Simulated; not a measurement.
# V_C-V_C (−2) in a 128-atom cell of C (Fd-3m), part 2 of 2

Aim: the structure, spin and electronic states of V_C-V_C in C (Fd-3m) with charge −2. The model is a cell of 128 host atoms with 2 C taken out.

Plane-wave PAW DFT, PBEsol; relaxation and single points of a defect supercell at fixed charge in a uniform background.

So far: Set-up; Geometry, PBEsol.

### 3. Levels and charges at this geometry

Level of this step: plane-wave PAW DFT, PBEsol; single point of a charged defect supercell on the structure relaxed with PBEsol; PAW set soft_1.

The relaxed structure is kept and the sampling changed to a 2×2×2 shifted mesh. This run also reports how far each state near the gap is spread.

The sampling is now a 2×2×2 shifted mesh.

Contents of qm2.point/input.yaml:

```yaml
crystal:
  checkpoint: "../qm2.relax.run"
  host: checkpoint
total_charge: -2
basis:
  ecutwfc: 420
  xc_grid: 2
hamiltonian:
  xc: pbesol
  pseudopotentials: { kind: paw, paw: { folder: soft_1 }, xc_functional: pbe }
kpoints:
  mp_grid: { grid: [2, 2, 2], shift: [0.5, 0.5, 0.5] }
scf:
  occupations: { method: fermi_dirac, width: 0.01 }
  max_iter: 80
output:
  forces: true
  eigenvalues: true
  charged_corrections:
    epsilon: 5.87
    static_epsilon: 5.87
    defect_position: [0.40625, 0.53125, 0.53125]
  eigenstates: { localisation: true }
  populations: true
checkpoint:
  read: "../qm2.relax.run"
  write: "../qm2.point.run"
  compress: false
  write_wavefunctions: false
  write_every: 100000
```

Started as:

```console
$ dft run input.yaml --threads 4 --pin off --max-ram 15073MiB --backend cpu --events-out ev --progress --plain --runs-dir out
```

Numbers of over 12 decimals in the logs are rounded to 6 here.

What it wrote:

```text
[...]
crystal.checkpoint: the structure is that of <dir>, a `relax` run, at its step 6: its result, under pbesol at a charge of -2 e; 126 atoms read, 0 with a starting moment; crystal.structure_sha256 for this input is
[...]
Crystal: 126 atoms, lattice volume = 718.100 Å³
Basis set: ecut = 420 eV, 14163 PW (Γ), exchange–correlation on 144×144×144 points (8 copies of the dense FFT grid, shifted against one another)
Bands: 379, of which v1, the nominal top of the filled ones, is band 253 counted from 1 (252 counted from 0)
Symmetry: 1 space group operations
[...]
k-points: 4 of 8 (time reversal used)
[...]
SCF iter   7: F=-31041.160196 eV  HF=-31041.160196 eV  |F-HF|=1.75e-8  |Δ(HF+E_count)|=   1.01e-8  Δρ=1.40e-6  dr2=2.19e-8  ethr=1.98e-11  ⟨swp⟩=13.2  Hψ=7087  notcnv=0
SCF 1 converged in 7 iterations: F = -31041.160196 eV  dr2 = 2.19e-8
[...]
SCF converged after 7 iterations
Free energy (F): -31041.160196 eV
[...]
Internal energy: -31041.159029 eV  (E = F + TS)
E sigma→0 (E₀):  -31041.159613 eV
Entropy (-TS):   -0.001166 eV (-0.009 meV/atom)
Fermi energy:    15.467838 eV
[...]
--- Forces (eV/Å), atoms counted from 1 ---
  atom   1  C      0.01797689     0.03619675     0.03376583
  atom   2  C     -0.02074698    -0.02091939    -0.02135681
  [... 43 atoms left out ...]
  atom  46  C      0.00943844     0.00011249    -0.00319221
  [... 5 atoms left out ...]
  atom  52  C      0.01042725    -0.00482930    -0.00430387
  atom  53  C      0.03704462     0.08092438     0.07927183
  atom  54  C     -0.29203271     0.05441665     0.38039521
  [... 5 atoms left out ...]
  atom  60  C     -0.28566029     0.37646212     0.05389005
  [... 16 atoms left out ...]
  atom  77  C      0.28712703    -0.38016958    -0.05829242
  [... 5 atoms left out ...]
  atom  83  C      0.29528473    -0.05539853    -0.37742545
  atom  84  C     -0.04525747    -0.07450989    -0.07657932
  atom  85  C     -0.00973023     0.00554552     0.00131585
  [... 5 atoms left out ...]
  atom  91  C     -0.00888546     0.00117375     0.00788253
  [... 35 atoms left out ...]
  max |Σ_I F_I| component: 2.27e-5 eV/Å
--- Charged-cell corrections in eV (Makov–Payne, q = -2.000 e, ε = 5.870) ---
[...]
E_corr1          = +1.582420  (monopole, q²α_M/2εL)
[...]
--- Band table (eV) ---
[...]
[... further k-points left out ...]
--- Löwdin populations: 126 sites ---
  site symbol       q [e]
     0      C      3.9973
     1      C      3.9972
  [... 43 atoms left out ...]
    45      C      3.9805
  [... 5 atoms left out ...]
    51      C      3.9805
    52      C      4.1235
    53      C      4.1317
  [... 5 atoms left out ...]
    59      C      4.1318
  [... 16 atoms left out ...]
    76      C      4.1318
  [... 5 atoms left out ...]
    82      C      4.1318
    83      C      4.1235
    84      C      3.9805
  [... 5 atoms left out ...]
    90      C      3.9805
  [... 35 atoms left out ...]
  spilling = 0.003586 (of n_electrons = 506.000000)
```

The job ended after 1.9 min (4 threads of Arm Neoverse V2, shared host; peak memory 4.9 GiB; 7.2 min of CPU time).

Under PBEsol at a 2×2×2 shifted mesh the largest force component on this structure is 0.38 eV/Å, so it isn't at rest in these settings.

From eigenstates.tsv, first k-point; energies on the run's zero. The participation number counts the atoms that a state is spread over, of 126; bands count from 0.

```tsv
spin	band	energy (eV)	occupation	participation	largest share on	share
both	247	12.187	2.00	114.0	C84	0.01
both	248	12.664	2.00	117.2	C44	0.01
both	249	12.906	2.00	21.5	C77	0.09
both	250	12.927	2.00	81.3	C53	0.03
both	251	14.972	2.00	10.5	C53	0.20
both	252	15.080	2.00	10.9	C60	0.15
both	253	15.719	0.00	10.3	C53	0.20
both	254	16.023	0.00	9.9	C54	0.16
both	255	17.733	0.00	115.4	C118	0.01
both	256	17.752	0.00	110.8	C20	0.01
both	257	17.761	0.00	115.7	C43	0.01
```

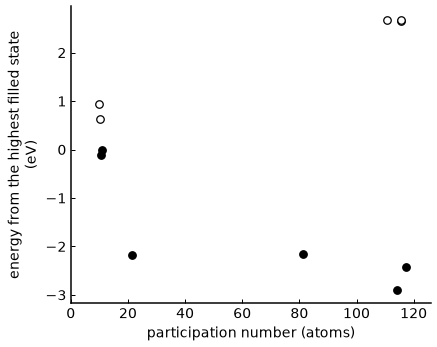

States next to the filling edge at the first k-point: energy against spread. Filled marks are occupied, open marks empty.

Under PBEsol at the first k-point of a 2×2×2 shifted mesh, the highest filled state is spread over 11 of 126 atoms, and the lowest empty one, 0.64 eV above it, is spread over 10 of 126 atoms.

Löwdin populations of the atoms near the centre, and their excess over far atoms of the same element, which can also hold differences between inequivalent host sites (the log counts sites from 0):

```tsv
atom	distance from the centre (Å)	electrons	excess
C84	1.99	4.124	0.126
C53	1.99	4.123	0.126
C60	2.00	4.132	0.134
C83	2.00	4.132	0.134
C77	2.01	4.132	0.134
C54	2.01	4.132	0.134
C91	2.60	3.980	-0.017
C52	2.61	3.980	-0.017
```

From the caveats of place-levels on the PBEsol run of this state at a 2×2×2 shifted mesh, each cut to its opening words:

- charge −2: it parts from the run at its places by a charge that spreads by about 1.5 Å along one vector (1.4 Å or more is wide), by its potential at epsilon 5.87, taken [...]

### 4. Summary of results

```json
{
  "charge": "−2",
  "total moment": "none, the run has no spin polarisation",
  "energy gained in the first finished relaxation of this state as set up": "8.46 eV, from the randomly displaced start",
  "largest displacement from the ideal sites": "0.08 Å",
  "atoms nearest to the centre": "C 1.99, C 1.99, C 2.00, C 2.00, C 2.01, C 2.01 Å",
  "highest filled state at the first k-point": "spread over 11 of 126 atoms",
  "lowest empty state at the first k-point": "0.64 eV above it, spread over 10 of 126 atoms"
}
```

What this shows: At charge −2 the cell relaxes by 8.46 eV from its start (a figure that depends in part on that start) in its first finished relaxation; after the last one (PBEsol) atoms stand up to 0.08 Å from the ideal sites; at the first k-point the highest filled state is spread over 11 of 126 atoms and the lowest empty one lies 0.64 eV above it. place-levels (PBEsol) holds charge −2 at 0 μB (lowest) and 2 μB (0.12 eV over the lowest), and puts (−1/−2) at 2.98 eV above the valence top, with a gap of 4.02 eV. The energy fell by 8.465 eV from the randomly displaced start; against the sites as typed, C83 ends farthest off, by 0.08 Å, once the mean shift is taken out. Against a neutral run at the same places, place-levels reads the difference in charge as wide (1.47 Å where it is widest against the cell, wide from 1.42 Å); the carrier so read can be that of either run. Limits: PBEsol makes the gap too small and tends to spread out bound carriers; force components of up to 0.38 eV/Å remain in a run at the final settings.

[Logs are printed without paths, hosts, clocks, repeated set-up lines and the standing remarks that a program may print on its own settings, such as how far it seeks lower states.]

[Hosts, paths, dates, database ids (printed as entryN), source tags and the programs' standing remarks are cut or masked in the printed files.]

[A defect's name tells the site on which it was built; relaxed atoms can leave that site.]

[For some hosts the program warned that the k-mesh of the response run may be too coarse for force constants and the static dielectric constant; such warnings are not shown here.]
